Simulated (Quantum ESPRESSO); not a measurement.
# Band extrema and thermoelectric coefficients of LiCl

How do electrons and holes move in LiCl? Find the band edges, their curvature and the transport coefficients against doping.

Calculated with Quantum ESPRESSO 7.5; DFT LDA, scalar-relativistic, plane waves, PseudoDojo norm-conserving pseudopotentials.

The database entry behind the starting cell differs from later determinations by our own check (0.1 to 0.3 % short, probably kX units), so it need not match the best structure at ambient conditions.

## (1) The starting structure

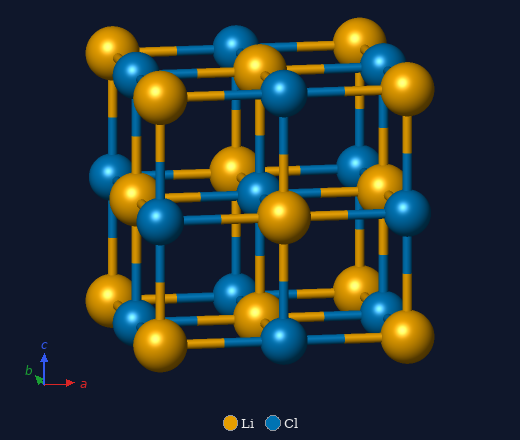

Start, viewed slightly off an axis; lithium orange, chlorine blue. This picture shows the conventional cell, with its axes. Some periodic images of atoms are drawn too.

## (2) A first look on a coarse mesh

A cheap first run: it tells metal from semiconductor and sets the mesh and the occupations of what follows.

Input file probe.in:

```
 &control
    calculation='scf',
    prefix='x',
    outdir='./tmp',
    pseudo_dir='./pseudo',
    tprnfor=.true.,
    tstress=.true.,
    verbosity='high',
 /
 &system
    ibrav=0,
    nat=2,
    ntyp=2,
    ecutwfc=74.0,
    occupations='smearing',
    smearing='gaussian',
    degauss=0.01,
 /
 &electrons
    conv_thr=1.0d-07,
    mixing_beta=0.7,
    electron_maxstep=100,
 /
ATOMIC_SPECIES
 Li      6.9400  Li.upf
 Cl     35.4500  Cl.upf
CELL_PARAMETERS angstrom
     0.000000000    2.564770000    2.564770000
     2.564770000    0.000000000    2.564770000
     2.564770000    2.564770000    0.000000000
ATOMIC_POSITIONS crystal
 Li     0.000000000   0.000000000   0.000000000
 Cl     0.500000000   0.500000000   0.500000000
K_POINTS automatic
 6 6 6 0 0 0
```

Started as:

```
$ OMP_NUM_THREADS=1 mpirun -n 4 pw.x -nk 4 -in probe.in > probe.out
```

Output:

```text
Program PWSCF v.7.5

     This program is part of the open-source Quantum ESPRESSO suite
     for quantum simulation of materials; please cite
         "P. Giannozzi et al., J. Phys.:Condens. Matter 21 395502 (2009);
         "P. Giannozzi et al., J. Phys.:Condens. Matter 29 465901 (2017);
         "P. Giannozzi et al., J. Chem. Phys. 152 154105 (2020);
     in publications or presentations arising from this work. More details at

     Message from routine setup:
     using ibrav=0 with symmetry is DISCOURAGED, use correct ibrav instead

     G-vector sticks info
     --------------------
     sticks:   dense  smooth     PW     G-vecs:    dense   smooth      PW
     Sum         955     955    283                19603    19603    3143

     Using Slab Decomposition

     bravais-lattice index     =            0
     lattice parameter (alat)  =       6.8543  a.u.
     unit-cell volume          =     227.7046 (a.u.)^3
     number of atoms/cell      =            2
     number of atomic types    =            2
     number of electrons       =        10.00
     number of Kohn-Sham states=            9
     kinetic-energy cutoff     =      74.0000  Ry
     charge density cutoff     =     296.0000  Ry
     scf convergence threshold =      1.0E-07
     mixing beta               =       0.7000
     number of iterations used =            8  plain     mixing
     Exchange-correlation= SLA  PW   NOGX NOGC
                           (   1   4   0   0   0   0   0)

     celldm(1)=   6.854287  celldm(2)=   0.000000  celldm(3)=   0.000000
     celldm(4)=   0.000000  celldm(5)=   0.000000  celldm(6)=   0.000000

     crystal axes: (cart. coord. in units of alat)
               a(1) = (   0.000000   0.707107   0.707107 )
               a(2) = (   0.707107   0.000000   0.707107 )
               a(3) = (   0.707107   0.707107   0.000000 )

     reciprocal axes: (cart. coord. in units 2 pi/alat)
               b(1) = ( -0.707107  0.707107  0.707107 )
               b(2) = (  0.707107 -0.707107  0.707107 )
               b(3) = (  0.707107  0.707107 -0.707107 )

     PseudoPot. # 1 for Li read from file:
     ./pseudo/Li.upf
     Pseudo is Norm-conserving, Zval =  3.0
     Using radial grid of 1944 points,  4 beta functions with:
                l(1) =   0
                l(2) =   0
                l(3) =   1
                l(4) =   1

     PseudoPot. # 2 for Cl read from file:
     ./pseudo/Cl.upf
     Pseudo is Norm-conserving + core correction, Zval =  7.0
     Using radial grid of 1016 points,  6 beta functions with:
                l(1) =   0
                l(2) =   0
                l(3) =   1
                l(4) =   1
                l(5) =   2
                l(6) =   2

     atomic species   valence    mass     pseudopotential
     Li                3.00     6.94000     Li( 1.00)
     Cl                7.00    35.45000     Cl( 1.00)

     48 Sym. Ops., with inversion, found

                                    s                        frac. trans.

      isym =  1     identity

 cryst.   s( 1) = (     1          0          0      )
                  (     0          1          0      )
                  (     0          0          1      )

 cart.    s( 1) = (  1.0000000 -0.0000000  0.0000000 )
                  ( -0.0000000  1.0000000  0.0000000 )
                  ( -0.0000000  0.0000000  1.0000000 )

      isym =  2     180 deg rotation - cart. axis [0,0,1]

 cryst.   s( 2) = (     0          1         -1      )
                  (     1          0         -1      )
                  (     0          0         -1      )

 cart.    s( 2) = ( -1.0000000  0.0000000  0.0000000 )
                  (  0.0000000 -1.0000000  0.0000000 )
                  (  0.0000000 -0.0000000  1.0000000 )

      isym =  3     180 deg rotation - cart. axis [0,1,0]

 cryst.   s( 3) = (     0         -1          1      )
                  (     0         -1          0      )
                  (     1         -1          0      )

 cart.    s( 3) = ( -1.0000000 -0.0000000 -0.0000000 )
                  (  0.0000000  1.0000000 -0.0000000 )
                  (  0.0000000  0.0000000 -1.0000000 )

      isym =  4     180 deg rotation - cart. axis [1,0,0]

 cryst.   s( 4) = (    -1          0          0      )
                  (    -1          0          1      )
                  (    -1          1          0      )

 cart.    s( 4) = (  1.0000000  0.0000000 -0.0000000 )
                  ( -0.0000000 -1.0000000 -0.0000000 )
                  ( -0.0000000 -0.0000000 -1.0000000 )

      isym =  5     180 deg rotation - cart. axis [1,1,0]

 cryst.   s( 5) = (    -1          0          1      )
[...]
cart.    s( 5) = ( -0.0000000  1.0000000 -0.0000000 )
[...]
isym =  6     180 deg rotation - cart. axis [1,-1,0]

 cryst.   s( 6) = (     0         -1          0      )
[...]
cart.    s( 6) = (  0.0000000 -1.0000000 -0.0000000 )
[...]
isym =  7      90 deg rotation - cart. axis [0,0,-1]

 cryst.   s( 7) = (     0          1          0      )
[...]
cart.    s( 7) = (  0.0000000  1.0000000  0.0000000 )
[...]
isym =  8      90 deg rotation - cart. axis [0,0,1]

 cryst.   s( 8) = (     1          0         -1      )
[...]
cart.    s( 8) = ( -0.0000000 -1.0000000  0.0000000 )
[...]
isym =  9     180 deg rotation - cart. axis [1,0,1]

 cryst.   s( 9) = (    -1          1          0      )
[...]
cart.    s( 9) = (  0.0000000  0.0000000  1.0000000 )
[...]
isym = 10     180 deg rotation - cart. axis [-1,0,1]

 cryst.   s(10) = (     0          0         -1      )
[...]
cart.    s(10) = ( -0.0000000  0.0000000 -1.0000000 )
[...]
isym = 11      90 deg rotation - cart. axis [0,1,0]

 cryst.   s(11) = (     0          0          1      )
[...]
cart.    s(11) = ( -0.0000000 -0.0000000  1.0000000 )
[...]
isym = 12      90 deg rotation - cart. axis [0,-1,0]

 cryst.   s(12) = (     1         -1          0      )
[...]
cart.    s(12) = (  0.0000000 -0.0000000 -1.0000000 )
[...]
isym = 13     180 deg rotation - cart. axis [0,1,1]

 cryst.   s(13) = (     1          0          0      )
[...]
cart.    s(13) = ( -1.0000000  0.0000000 -0.0000000 )
[...]
isym = 14     180 deg rotation - cart. axis [0,1,-1]

[...]
12.5978

     occupation numbers
     1.0000   1.0000   1.0000   1.0000   1.0000   0.0000   0.0000   0.0000
     0.0000

          k = 0.2357 0.2357-0.2357 (  2448 PWs)   bands (ev):

   -40.9766 -11.4636  -0.8316   1.2579   1.2579   8.1606  11.1431  11.1431
    12.8558

     occupation numbers
     1.0000   1.0000   1.0000   1.0000   1.0000   0.0000   0.0000   0.0000
     0.0000

          k =-0.3536-0.3536 0.3536 (  2452 PWs)   bands (ev):

   -40.9758 -11.3036  -1.4364   1.1986   1.1986   7.8523  10.6042  10.6042
    14.1184

     occupation numbers
     1.0000   1.0000   1.0000   1.0000   1.0000   0.0000   0.0000   0.0000
     0.0000

          k = 0.2357 0.0000-0.0000 (  2473 PWs)   bands (ev):

   -40.9780 -11.7071   0.6390   1.1404   1.1404   8.6617  11.5686  11.8174
    13.2210

     occupation numbers
     1.0000   1.0000   1.0000   1.0000   1.0000   0.0000   0.0000   0.0000
     0.0000

          k = 0.3536 0.1179-0.1179 (  2451 PWs)   bands (ev):

   -40.9766 -11.4602  -0.4591   0.8972   0.9297   9.3065  10.7267  11.3133
    12.5343

     occupation numbers
     1.0000   1.0000   1.0000   1.0000   1.0000   0.0000   0.0000   0.0000
     0.0000

          k =-0.2357-0.4714 0.4714 (  2450 PWs)   bands (ev):

   -40.9756 -11.2437  -1.2274   0.5297   0.9486   8.8530  10.4807  11.4440
    13.0107

     occupation numbers
     1.0000   1.0000   1.0000   1.0000   1.0000   0.0000   0.0000   0.0000
     0.0000

          k =-0.1179-0.3536 0.3536 (  2445 PWs)   bands (ev):

   -40.9758 -11.3010  -1.0069   0.3783   1.1785   8.8882  10.9489  11.1024
    12.7301

     occupation numbers
     1.0000   1.0000   1.0000   1.0000   1.0000   0.0000   0.0000   0.0000
     0.0000

          k = 0.0000-0.2357 0.2357 (  2445 PWs)   bands (ev):

[...]
occupation numbers
[...]
k = 0.4714 0.0000-0.0000 (  2453 PWs)   bands (ev):

[...]
occupation numbers
[...]
k =-0.1179-0.5893 0.5893 (  2450 PWs)   bands (ev):

[...]
occupation numbers
[...]
k =-0.0000-0.4714 0.4714 (  2440 PWs)   bands (ev):

[...]
occupation numbers
[...]
k =-0.7071 0.0000 0.0000 (  2450 PWs)   bands (ev):

   -40.9748 -11.0485  -1.5339   0.3202   0.3202   9.0388   9.4106  13.5497
    15.1899

     occupation numbers
     1.0000   1.0000   1.0000   1.0000   1.0000   0.0000   0.0000   0.0000
     0.0000

          k =-0.2357-0.4714 0.7071 (  2433 PWs)   bands (ev):

   -40.9756 -11.2400  -0.8490   0.0469   0.8135  10.1473  10.4989  10.8124
    12.9639

     occupation numbers
     1.0000   1.0000   1.0000   1.0000   1.0000   0.0000   0.0000   0.0000
     0.0000

          k =-0.1179-0.3536 0.5893 (  2442 PWs)   bands (ev):

   -40.9750 -11.1223  -0.9847  -0.3385   0.6491  10.0255  10.4981  12.0544
    12.2937

     occupation numbers
     1.0000   1.0000   1.0000   1.0000   1.0000   0.0000   0.0000   0.0000
     0.0000

          k =-0.7071 0.2357 0.0000 (  2450 PWs)   bands (ev):

   -40.9748 -11.0557  -1.1593  -0.2556   0.3555   9.8862  10.5354  12.4409
    12.5545

     occupation numbers
     1.0000   1.0000   1.0000   1.0000   1.0000   0.0000   0.0000   0.0000
     0.0000

     the Fermi energy is     5.5086 ev

!    total energy              =     -47.30668513 Ry
     estimated scf accuracy    <       0.00000007 Ry
     smearing contrib. (-TS)   =      -0.00000000 Ry
     internal energy E=F+TS    =     -47.30668513 Ry

     The total energy is F=E-TS. E is the sum of the following terms:
     one-electron contribution =     -10.48794254 Ry
     hartree contribution      =       7.49928406 Ry
     xc contribution           =     -12.16316318 Ry
     ewald contribution        =     -32.15486348 Ry

     convergence has been achieved in   5 iterations

     Forces acting on atoms (cartesian axes, Ry/au):

     atom    1 type  1   force =     0.00000000    0.00000000   -0.00000000
     atom    2 type  2   force =     0.00000000    0.00000000    0.00000000
     The non-local contrib.  to forces
     atom    1 type  1   force =     0.00000000   -0.00000000   -0.00000000
     atom    2 type  2   force =     0.00000000   -0.00000000    0.00000000
     The ionic contribution  to forces
     atom    1 type  1   force =     0.00000000    0.00000000    0.00000000
     atom    2 type  2   force =     0.00000000   -0.00000000    0.00000000
     The local contribution  to forces
     atom    1 type  1   force =     0.00000000    0.00000000    0.00000000
     atom    2 type  2   force =    -0.00000000   -0.00000000   -0.00000000
     The core correction contribution to forces
     atom    1 type  1   force =     0.00000000    0.00000000    0.00000000
     atom    2 type  2   force =    -0.00000000    0.00000000   -0.00000000
     The Hubbard contrib.    to forces
     atom    1 type  1   force =     0.00000000    0.00000000    0.00000000
     atom    2 type  2   force =     0.00000000    0.00000000    0.00000000
     The SCF correction term to forces
     atom    1 type  1   force =    -0.00000000    0.00000000    0.00000000
     atom    2 type  2   force =    -0.00000000    0.00000000   -0.00000000

     Total force =     0.000000     Total SCF correction =     0.000000

     Computing stress (Cartesian axis) and pressure

          total   stress  (Ry/bohr**3)                   (kbar)     P=      -32.85
  -0.00022330   0.00000000   0.00000000          -32.85        0.00        0.00
   0.00000000  -0.00022330   0.00000000            0.00      -32.85        0.00
   0.00000000   0.00000000  -0.00022330            0.00        0.00      -32.85

     kinetic stress (kbar)   9213.37      0.00     -0.00
                                0.00   9213.37      0.00
                               -0.00      0.00   9213.37

     local   stress (kbar)  -2586.66     -0.00      0.00
                               -0.00  -2586.66     -0.00
                                0.00     -0.00  -2586.66

     nonloc. stress (kbar)    767.45     -0.00     -0.00
                               -0.00    767.45     -0.00
                               -0.00      0.00    767.45

     hartree stress (kbar)   1614.93      0.00     -0.00
                                0.00   1614.93      0.00
                               -0.00      0.00   1614.93

     exc-cor stress (kbar)     19.36      0.00      0.00
                                0.00     19.36      0.00
                                0.00      0.00     19.36

     corecor stress (kbar)  -2136.91     -0.00      0.00
                               -0.00  -2136.91      0.00
                                0.00      0.00  -2136.91

     ewald   stress (kbar)  -6924.39      0.00     -0.00
                                0.00  -6924.39      0.00
                               -0.00      0.00  -6924.39

     hubbard stress (kbar)      0.00      0.00      0.00
                                0.00      0.00      0.00
                                0.00      0.00      0.00

     DFT-D   stress (kbar)      0.00      0.00      0.00
[...]
XDM     stress (kbar)      0.00      0.00      0.00
[...]
dft-nl  stress (kbar)      0.00      0.00      0.00
                                0.00      0.00      0.00
                                0.00      0.00      0.00

     TS-vdW  stress (kbar)      0.00      0.00      0.00
                                0.00      0.00      0.00
                                0.00      0.00      0.00

     MDB     stress (kbar)      0.00      0.00      0.00
                                0.00      0.00      0.00
                                0.00      0.00      0.00

     3D-RISM stress (kbar)      0.00      0.00      0.00
                                0.00      0.00      0.00
                                0.00      0.00      0.00

     Writing all to output data dir ./tmp/x.save/ :
     XML data file, charge density, pseudopotentials, collected wavefunctions

   JOB DONE.
```

The job ended after 2.7 s (4 MPI ranks of Intel Xeon Platinum 8259CL at 2.50GHz (Skylake/Cascade Lake), shared host; peak memory 0.08 GiB; 9.8 s of CPU time).

A gap read on the k-mesh alone can miss the band edges.

Numbers from this step:

```yaml
free_energy: -643.6402 eV
energy_per_atom: -321.8201 eV
volume_per_atom: 16.87 Å³
pressure: -3.285 GPa
gap_on_the_ground_state_mesh: 5.988 eV
```

The cell starts stretched (-3.3 GPa), and the mesh shows a gap of 5.99 eV.

(Part 1 of 4 ends here.)

[Launcher and loader lines and one remark on files are left out of these logs.]

[Logs are printed without paths, hosts, clocks, repeated set-up lines and the standing remarks that a program may print on its own settings, such as how far it seeks lower states.]

[Hosts, paths, dates, database ids (printed as entryN), source tags and the programs' standing remarks are cut or masked in the printed files.]
